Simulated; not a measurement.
# ScC: crystal structure

ScC (space group Fm3̄m, No. 225), a = 4.633 Å. This is the relaxed structure, by PBEsol.

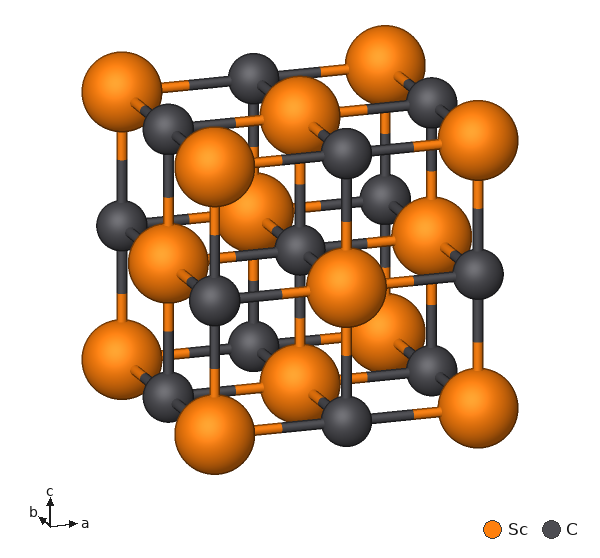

An atom on a face belongs half to this cell, one on an edge a quarter and one at a corner an eighth, since the neighbouring cells share it. That gives:

```
element        place  drawn  share of each  atoms
     Sc  at a corner      8            1/8      1
     Sc    on a face      6            1/2      3
      C   on an edge     12            1/4      3
      C       inside      1              1      1
```

So the cell holds 4 Sc and 4 C, which is four formula units of ScC.

Its volume is 99.45 Å³ and the atoms in it weigh 227.87 u, so the density is 227.87 × 1.6605 / 99.45 = 3.80 g/cm³.

Whether ScC takes this structure at room conditions isn't tested here.

Run time: 2.9 s on 4 threads of Arm Neoverse V1, shared host (cell relaxation, PBEsol, ScC, 2 atoms, k-mesh 16×16×16, cutoff 420 eV).
